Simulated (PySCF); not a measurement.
**CH3CH2CF2CH3: NMR shifts at several levels of theory**

How much do the NMR shifts of CH3CH2CF2CH3 (`CCC(C)(F)F`) depend on the level of theory, and what does each level cost?

The runs use PySCF 2.14.0, with density-fitted response routines of our own; the level of theory stands in each step. All values are computed, except where a source is named. Atoms are numbered from 0 throughout.

**The experiment to reproduce.**

G. Saielli, R. Bini, A. Bagno, Computational 19F NMR. 2. Organic compounds, RSC Adv. 2014, ESI (exp. from Berger-Braun-Kalinowski 1994 and Everett 1995) reports: 19F shift of F4, F5 against CFCl3 (phase not stated) -93.3 ppm.

The runs below are set against these values where they give the same quantity.

### Step 1. The molecule as given

14 atoms, charge 0, multiplicity 1; geometry from: MMFF94s. The atoms were then displaced at random by about 0.03 Å, so the start is not that level's minimum.

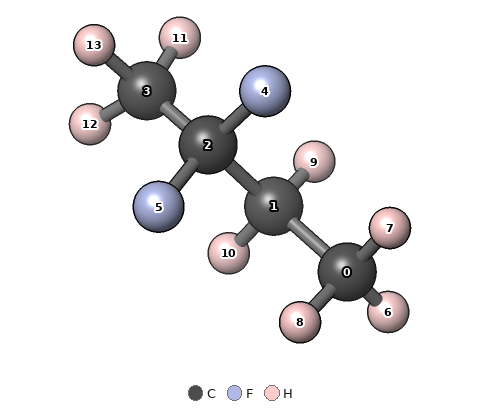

As it starts; carbon dark grey, fluorine light blue, hydrogen pink, atoms numbered; sticks join atoms by distance.

### Step 2. Relaxing the molecule at PBE0-D3(BJ)/def2-SVP

Job settings and geometry (Å):

```
{"job": {"xc": "PBE0", "basis": "def2-SVP", "d3": "d3bj", "grid": 1, "shake": 0.03, "kind": "geom"}, "charge": 0, "multiplicity": 1}
C      1.971590    -0.334930     0.162060
C      0.413580    -0.578490     0.323150
C     -0.509740     0.501050    -0.322330
C     -1.828010     0.233100    -0.141430
F     -0.177680     0.593800    -1.651880
F     -0.179670     1.727320     0.254460
H      2.546660    -1.050640     0.609090
H      2.220850    -0.185370    -0.926400
H      2.170030     0.709460     0.679270
H      0.207920    -1.543970    -0.099270
H      0.190460    -0.651270     1.428180
H     -2.189720    -0.712170    -0.593900
H     -2.290910     0.215430     0.897830
H     -2.564790     1.032840    -0.575590
```

Launch:

```bash
$ OMP_NUM_THREADS=1 python probes_run.py task.json out
```

The driver reads the jobs from task.json and runs them one after another.

Output:

```text
step   0  E = -356.26584893  max force = 0.186160
step   1  E = -356.30049757  max force = 0.048689
step   2  E = -356.30517501  max force = 0.028154
step   3  E = -356.30654838  max force = 0.009545
step   4  E = -356.30671163  max force = 0.001298
step   5  E = -356.30673834  max force = 0.000835
step   6  E = -356.30674489  max force = 0.000973
step   7  E = -356.30674749  max force = 0.000909
step   8  E = -356.30674952  max force = 0.000531
step   9  E = -356.30675087  max force = 0.000219
optimisation converged
```

Run time: 35 s. Hardware: 1 thread of Intel Xeon 6975P-C, shared host; peak memory 0.49 GiB.

Along the way:

```tsv
step	energy from step 0 (eV)	largest force component (eV/Å)
0	0.0000	9.5727
1	-0.9428	2.5037
2	-1.0701	1.4477
3	-1.1075	0.4908
4	-1.1119	0.0667
5	-1.1127	0.0429
6	-1.1128	0.0500
7	-1.1129	0.0467
8	-1.1130	0.0273
9	-1.1130	0.0113
```

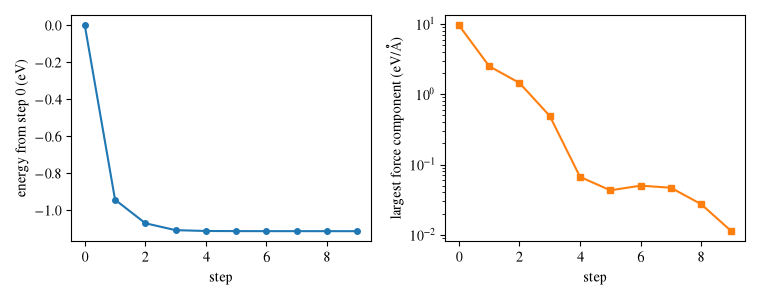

Energy and force, step by step.

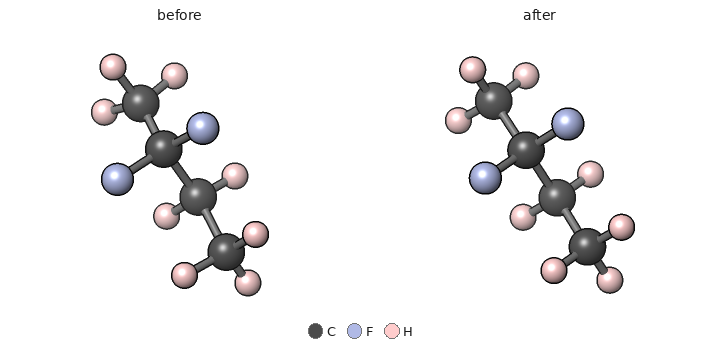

The geometry before (left) and after (right).

Close pairs (by a distance rule), those that changed most:

```tsv
bond	before (Å)	after (Å)	change (Å)
C2–C3	1.357	1.507	+0.150
C0–H8	1.182	1.099	-0.083
C0–H6	1.021	1.099	+0.078
C3–H13	1.171	1.099	-0.072
C0–C1	1.585	1.519	-0.066
C1–C2	1.560	1.516	-0.045
C3–H12	1.138	1.098	-0.040
C2–F5	1.395	1.365	-0.029
```

The end geometry stands in the next job.

```tsv
at the end point	value
rotational constants (GHz, main isotopes)	5.031, 2.687, 2.679
dipole moment (D)	2.10
```

### Step 3. NMR shieldings: PBE0/STO-3G

Job settings and geometry (Å):

```
{"job": {"kind": "nmr", "xc": "PBE0", "basis": "STO-3G", "pop": true}, "charge": 0, "multiplicity": 1}
C      1.911283    -0.341034     0.088450
C      0.434213    -0.562202     0.364914
C     -0.452863     0.462673    -0.313144
C     -1.930574     0.322905    -0.050470
F     -0.242871     0.404145    -1.661944
F     -0.059893     1.712183     0.072695
H      2.522715    -1.105651     0.588122
H      2.117455    -0.387422    -0.990458
H      2.231943     0.646102     0.450701
H      0.113835    -1.557061     0.016772
H      0.226760    -0.520991     1.446070
H     -2.291310    -0.650091    -0.409619
H     -2.136882     0.410328     1.024707
H     -2.463246     1.122279    -0.583557
```

Level: GIAO PBE0/STO-3G NMR shielding, non-relativistic, gas phase.

Output:

```text
coarse grid: 11480 points
cycle   1  E = -351.7421671507  dE =  6.044e-01  |g| = 5.714e-01  |ddm| = 4.386e+00
cycle   2  E = -351.7591941553  dE = -1.703e-02  |g| = 5.840e-01  |ddm| = 1.493e+00
cycle   3  E = -351.8555559928  dE = -9.636e-02  |g| = 2.969e-02  |ddm| = 7.161e-01
cycle   4  E = -351.8558372671  dE = -2.813e-04  |g| = 9.805e-03  |ddm| = 5.377e-02
cycle   5  E = -351.8558660911  dE = -2.882e-05  |g| = 1.866e-03  |ddm| = 1.586e-02
cycle   6  E = -351.8558673172  dE = -1.226e-06  |g| = 1.608e-04  |ddm| = 3.087e-03
final grid: 111016 points
cycle   7  E = -351.8198392895  dE = -9.494e-06  |g| = 4.363e-03  |ddm| = 1.403e-02
cycle   8  E = -351.8198403341  dE = -1.045e-06  |g| = 3.990e-03  |ddm| = 1.071e-02
cycle   9  E = -351.8198451124  dE = -4.778e-06  |g| = 1.893e-04  |ddm| = 5.128e-03
cycle  10  E = -351.8198451229  dE = -1.047e-08  |g| = 2.593e-05  |ddm| = 2.610e-04
cycle  11  E = -351.8198451231  dE = -2.709e-10  |g| = 2.294e-06  |ddm| = 5.110e-05
converged SCF energy = -351.8198451231

GIAO shielding tensors (ppm)
atom      isotropic    diamagn.    paramagn.     s11        s22        s33       span
  0 C      217.663     243.399     -25.736    211.302    213.361    228.327     17.025
  1 C      208.919     246.339     -37.420    197.661    206.996    222.098     24.437
  2 C      146.795     251.083    -104.287    119.318    150.098    170.970     51.651
  3 C      215.061     245.369     -30.308    205.875    208.149    231.158     25.283
  4 F      411.168     456.480     -45.312    379.099    393.723    460.683     81.584
  5 F      411.724     456.517     -44.793    378.532    396.178    460.461     81.929
  6 H       31.828      29.007       2.821     26.439     28.251     40.794     14.356
  7 H       31.681      30.079       1.602     25.911     30.102     39.030     13.118
  8 H       31.676      30.085       1.591     25.903     30.104     39.021     13.118
  9 H       31.723      32.241      -0.518     25.886     30.394     38.889     13.003
 10 H       31.731      32.282      -0.551     25.845     30.471     38.876     13.030
 11 H       31.723      30.238       1.486     26.687     29.277     39.206     12.518
 12 H       31.733      30.272       1.460     26.675     29.324     39.199     12.523
 13 H       31.394      29.234       2.160     26.090     28.367     39.725     13.635
```

It took 2.1 s on 1 thread of Intel Xeon 6975P-C, shared host; peak memory 0.35 GiB.

Shifts follow as δ = σ(reference) − σ, with reference shieldings (ppm) from runs at the same level and on the same kind of geometry: 1H TMS 32.60, 13C TMS 234.7, 19F CFCl3 304.4. The references are single molecules in the gas phase, so shifts against H2O, NH3, PH3, H3PO4 or CFCl3 are not on the usual liquid scales and can be off by tens of ppm. Atoms listed in one row are averaged.

```tsv
atoms	environment	σ (ppm)	δ (ppm)	measured
C2	fully substituted sp3 carbon bonded to 2 F	146.8	87.9	–
C1	sp3 CH2	208.9	25.8	–
C3	methyl carbon	215.1	19.6	–
C0	methyl carbon	217.7	17.0	–
H11, H12, H13	hydrogen on a methyl carbon	31.62	0.99	–
H9, H10	hydrogen on an sp3 CH2	31.73	0.88	–
H6, H7, H8	hydrogen on a methyl carbon	31.73	0.88	–
F4, F5	fluorine of a CF2 group	411.4	-107.0	-93.3
```

Measured values: G. Saielli, R. Bini, A. Bagno, Computational 19F NMR. 2. Organic compounds, RSC Adv. 2014, ESI (exp. from Berger-Braun-Kalinowski 1994 and Everett 1995), against CFCl3.

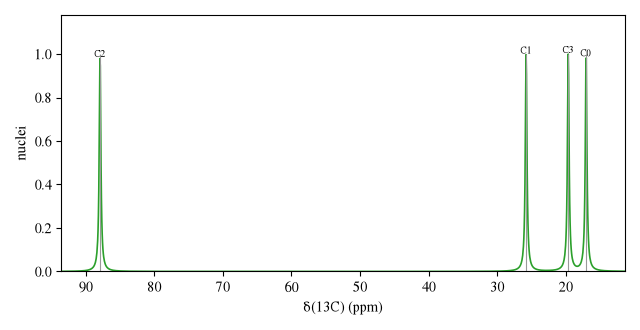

13C lines at the computed shifts, without couplings. Lines are broadened to a width of 0.28 ppm (Lorentzian).

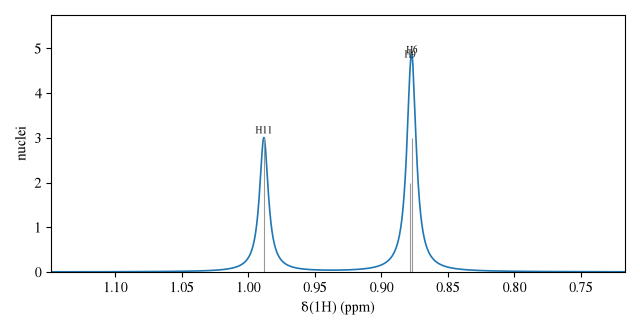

1H lines at the computed shifts, without couplings. Lines are broadened to a width of 0.01 ppm (Lorentzian).

Charges from the same density, by scheme (e):

```tsv
atoms	Mulliken	IAO	Hirshfeld	ESP fit
C0	-0.23	-0.39	-0.04	-0.37
C1	-0.16	-0.29	-0.03	-0.08
C2	0.23	0.30	0.18	0.53
C3	-0.26	-0.43	-0.06	-0.66
F4, F5	-0.13	-0.15	-0.10	-0.17
```

Mulliken charges:

C0 -0.23; C1 -0.16; C2 0.23; C3 -0.26; F4 -0.13; F5 -0.13; H6 0.08; H7 0.08; H8 0.08; H9 0.08; H10 0.08; H11 0.09; H12 0.09; H13 0.09

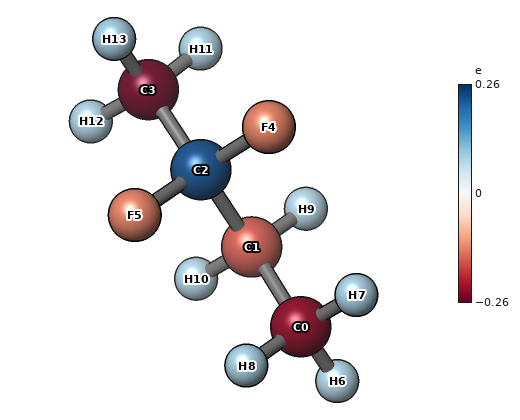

Mulliken charges, as colours on the atoms.

Mayer bond orders: C0–C1 1.01, C1–C2 0.94, C2–C3 0.95, C2–F4 0.98, C2–F5 0.99.

### Step 4. Nuclear shieldings: PBE0/6-31G

Settings changed since step 3:

```diff
@@ -1,2 +1,2 @@
-{"job": {"kind": "nmr", "xc": "PBE0", "basis": "STO-3G", "pop": true}, "charge": 0, "multiplicity": 1}
+{"job": {"kind": "nmr", "xc": "PBE0", "basis": "6-31G", "pop": true}, "charge": 0, "multiplicity": 1}
 C      1.911283    -0.341034     0.088450
```

Level: GIAO PBE0/6-31G NMR shielding, non-relativistic, gas phase.

Output:

```text
coarse grid: 11480 points
cycle   1  E = -356.3870606869  dE =  6.293e-01  |g| = 7.365e-01  |ddm| = 3.166e+00
cycle   2  E = -356.3098395026  dE =  7.722e-02  |g| = 1.028e+00  |ddm| = 1.436e+00
cycle   3  E = -356.4967102916  dE = -1.869e-01  |g| = 6.898e-02  |ddm| = 8.208e-01
cycle   4  E = -356.4978185319  dE = -1.108e-03  |g| = 1.929e-02  |ddm| = 7.598e-02
cycle   5  E = -356.4979022773  dE = -8.375e-05  |g| = 2.424e-03  |ddm| = 2.069e-02
cycle   6  E = -356.4979036916  dE = -1.414e-06  |g| = 5.957e-04  |ddm| = 3.489e-03
final grid: 111016 points
cycle   7  E = -356.4770102518  dE = -1.983e-05  |g| = 8.209e-03  |ddm| = 1.906e-02
cycle   8  E = -356.4770011330  dE =  9.119e-06  |g| = 1.094e-02  |ddm| = 1.656e-02
cycle   9  E = -356.4770252551  dE = -2.412e-05  |g| = 7.736e-04  |ddm| = 9.201e-03
cycle  10  E = -356.4770253790  dE = -1.239e-07  |g| = 9.385e-05  |ddm| = 6.827e-04
cycle  11  E = -356.4770253807  dE = -1.711e-09  |g| = 3.292e-05  |ddm| = 1.078e-04
cycle  12  E = -356.4770253810  dE = -2.728e-10  |g| = 4.221e-06  |ddm| = 3.805e-05
converged SCF energy = -356.4770253810

GIAO shielding tensors (ppm)
atom      isotropic    diamagn.    paramagn.     s11        s22        s33       span
  0 C      191.391     244.586     -53.195    183.737    190.327    200.109     16.372
  1 C      166.815     246.871     -80.056    155.692    156.482    188.270     32.579
  2 C       78.124     236.103    -157.978     66.362     71.805     96.206     29.844
  3 C      173.153     249.838     -76.685    156.429    161.711    201.319     44.890
  4 F      312.722     474.678    -161.956    208.883    340.820    388.465    179.583
  5 F      313.024     474.723    -161.699    212.406    340.346    386.320    173.915
  6 H       31.837      28.836       3.001     27.175     29.216     39.120     11.945
  7 H       31.132      28.747       2.385     25.981     30.143     37.272     11.290
  8 H       31.118      28.761       2.357     25.958     30.147     37.249     11.291
  9 H       30.936      30.557       0.379     26.256     31.039     35.512      9.257
 10 H       30.942      30.581       0.361     26.180     31.143     35.503      9.323
 11 H       31.250      29.459       1.791     27.501     29.601     36.647      9.146
 12 H       31.266      29.469       1.797     27.480     29.659     36.659      9.179
 13 H       30.765      29.117       1.648     27.067     28.536     36.692      9.625
```

Wall time 4 s (1 thread of Intel Xeon 6975P-C, shared host); peak memory 0.47 GiB.

Key values: δ C2 121.4, C1 32.7, C3 26.4, C0 8.1, H9 1.67, H11 1.52 ppm (means over like atoms).

### Step 5. Nuclear shieldings: PBE0/6-31G*

Settings changed since step 4:

```diff
@@ -1,2 +1,2 @@
-{"job": {"kind": "nmr", "xc": "PBE0", "basis": "6-31G", "pop": true}, "charge": 0, "multiplicity": 1}
+{"job": {"kind": "nmr", "xc": "PBE0", "basis": "6-31G*", "pop": true}, "charge": 0, "multiplicity": 1}
 C      1.911283    -0.341034     0.088450
```

Method: GIAO PBE0/6-31G* NMR shielding, non-relativistic, gas phase.

Output:

```text
coarse grid: 11480 points
cycle   1  E = -356.4734128494  dE =  5.340e-01  |g| = 7.437e-01  |ddm| = 3.134e+00
cycle   2  E = -356.4071406815  dE =  6.627e-02  |g| = 1.001e+00  |ddm| = 1.153e+00
cycle   3  E = -356.5754005599  dE = -1.683e-01  |g| = 7.862e-02  |ddm| = 6.663e-01
cycle   4  E = -356.5767304765  dE = -1.330e-03  |g| = 2.284e-02  |ddm| = 8.180e-02
cycle   5  E = -356.5768542017  dE = -1.237e-04  |g| = 3.558e-03  |ddm| = 2.168e-02
cycle   6  E = -356.5768568094  dE = -2.608e-06  |g| = 1.195e-03  |ddm| = 4.331e-03
final grid: 111016 points
cycle   7  E = -356.5549861785  dE = -2.884e-05  |g| = 9.090e-03  |ddm| = 2.009e-02
cycle   8  E = -356.5549751733  dE =  1.101e-05  |g| = 1.216e-02  |ddm| = 1.645e-02
cycle   9  E = -356.5550042954  dE = -2.912e-05  |g| = 8.631e-04  |ddm| = 8.793e-03
cycle  10  E = -356.5550044450  dE = -1.496e-07  |g| = 1.831e-04  |ddm| = 7.329e-04
cycle  11  E = -356.5550044515  dE = -6.456e-09  |g| = 3.234e-05  |ddm| = 1.464e-04
cycle  12  E = -356.5550044517  dE = -2.090e-10  |g| = 1.290e-05  |ddm| = 3.931e-05
converged SCF energy = -356.5550044517

GIAO shielding tensors (ppm)
atom      isotropic    diamagn.    paramagn.     s11        s22        s33       span
  0 C      186.038     246.171     -60.133    179.316    184.827    193.970     14.654
  1 C      162.415     249.125     -86.710    152.929    153.314    181.003     28.074
  2 C       76.756     233.999    -157.243     65.214     71.453     93.603     28.389
  3 C      168.865     252.088     -83.223    153.677    158.131    194.786     41.109
  4 F      321.139     473.249    -152.110    220.687    348.189    394.542    173.855
  5 F      321.327     473.290    -151.963    224.051    347.499    392.432    168.382
  6 H       31.211      28.773       2.438     26.737     28.844     38.052     11.315
  7 H       30.690      29.169       1.521     25.911     29.779     36.380     10.469
  8 H       30.678      29.190       1.488     25.885     29.785     36.363     10.478
  9 H       30.384      30.916      -0.532     26.005     30.592     34.556      8.551
 10 H       30.390      30.956      -0.567     25.915     30.692     34.562      8.647
 11 H       30.784      29.754       1.030     27.365     29.277     35.710      8.345
 12 H       30.799      29.786       1.014     27.341     29.334     35.722      8.381
 13 H       30.347      28.639       1.708     27.007     28.389     35.645      8.638
```

Wall time 5.8 s (1 thread of Intel Xeon 6975P-C, shared host); peak memory 0.53 GiB.

In short: δ C2 117.4, C1 31.7, C3 25.3, C0 8.1, H9 1.58, H11 1.32 ppm (means over like atoms).

(Part 1 of 2 ends here.)
